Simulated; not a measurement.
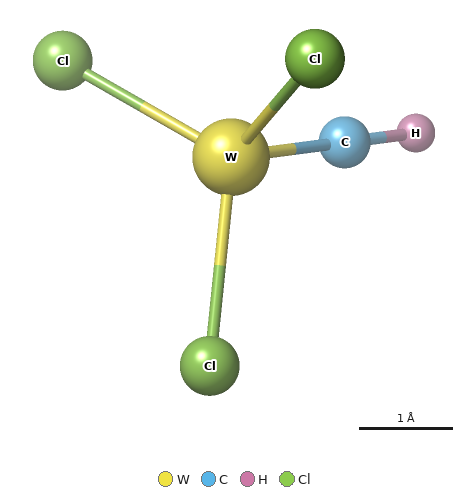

**Figure 1.** The structure as given in the input (ball-and-stick view, seen at a tilt). Sticks mark near contacts. Bond lengths as drawn: Cl–W 2.28 Å, C–H 1.10 Å and C–W 1.75 Å.

**Run report: CHCl$_{3}$W (charge −1), single-point calculation**

System: CHCl$_{3}$W (W(CH)Cl3), charge −1, multiplicity 2.
Method: UKS PBE0-D4/def2-SVP.

The geometry comes from this level: PBE-D4/def2-SVP.

### Input
```yaml
crystal:
  periodic: [false, false, false]
  atoms:
    - {symbol: W, position_ang: [-0.006704, -0.003262, -0.495391]}
    - {symbol: C, position_ang: [0.017132, 0.008234, 1.257345]}
    - {symbol: H, position_ang: [0.032194, 0.015523, 2.357707]}
    - {symbol: Cl, position_ang: [2.201925, -0.001738, -1.070106]}
    - {symbol: Cl, position_ang: [-1.126844, 1.909830, -1.037301]}
    - {symbol: Cl, position_ang: [-1.117703, -1.928578, -1.012264]}
basis:
  gaussian: {orbitals: def2-SVP}
total_charge: -1
magnetization: {spin_polarized: true, initial_magnetization: 1}
hamiltonian: {xc: pbe0, dispersion: d4}
output: {orbitals: {seedname: orbitals}}
```

Machine: 4 threads of Arm Neoverse V2, 23 GiB of memory available, shared host.

Launch command:
```bash
dft run in.yaml --threads 4 --pin off --events-out ev --progress --plain --max-ram 3916MiB
```

### Log
```
Functional definition: PBE0
  name "PBE0"
  cite "Adamo & Barone, J. Chem. Phys. 110, 6158 (1999) doi:10.1063/1.478522"
  cite "Perdew, Burke & Ernzerhof, Phys. Rev. Lett. 77, 3865 (1996) doi:10.1103/PhysRevLett.77.3865"
  parent pbe
  parameter a = 0.25
  parameter kappa = 0.804
  parameter beta = 0.06672455060314922
  exchange = (1 - a)*pbe_x(kappa = kappa, mu = beta*pi^2/3) + a*exact_x
  correlation = pbe_c(beta = beta)
990 factors; integrals over basis functions are off by at most 9.7e-4 eV
mean field evaluation 1: about -40414.4018 eV, gradient 4.6e1 eV
mean field evaluation 2: about -40345.3498 eV, gradient 1.2e2 eV
mean field evaluation 4: about -40424.0796 eV, gradient 1.1e1 eV
mean field evaluation 8: about -40424.8703 eV, gradient 6.1e-1 eV
mean field evaluation 16: about -40424.8751 eV, gradient 8.9e-3 eV
mean field evaluation 32: about -40424.8752 eV, gradient 8.1e-2 eV
mean field evaluation 64: about -40424.8758 eV, gradient 6.3e-4 eV
mean field -40424.87598157 eV, -1485.5867913577 hartree, gradient 2.3e-6 eV, S^2 0.762122; 3 other end points of the search recorded, 0 dependent functions left out
reference -40424.87602844 eV, -1485.5867930801 hartree; 37, 36 occupied and 68, 69 virtual orbitals, 990 factors
Total energy: -40425.11042987 eV, -1485.5954071736 hartree
```

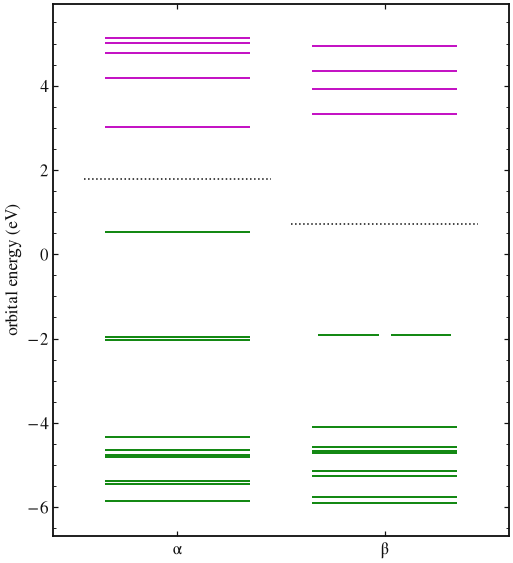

**Figure 2.** Orbital energies near the frontier for α and β spins; the dotted line parts filled from empty levels, and levels within 0.02 eV of each other stand side by side. α: highest filled 0.54 eV, lowest empty 3.02 eV, 2.48 eV apart; β: highest filled −1.91 eV, lowest empty 3.33 eV, 5.24 eV apart.

### Key numbers

- outcome: converged
- total energy: −40425.1104 eV
- mean-field energy: −40424.8760 eV
- dispersion energy: −0.2344 eV
- ⟨S²⟩: 0.762
- SCF solution under orbital rotations: stable
- HOMO (either spin): 0.54 eV
- LUMO (either spin): 3.02 eV
- wall time: 23 s (CPU time 87 s)
- peak memory: 0.41 GiB

### Remarks

The highest filled orbital lies above zero: either the extra electron isn't bound at this level, or the self-interaction error of the functional lifts the level.
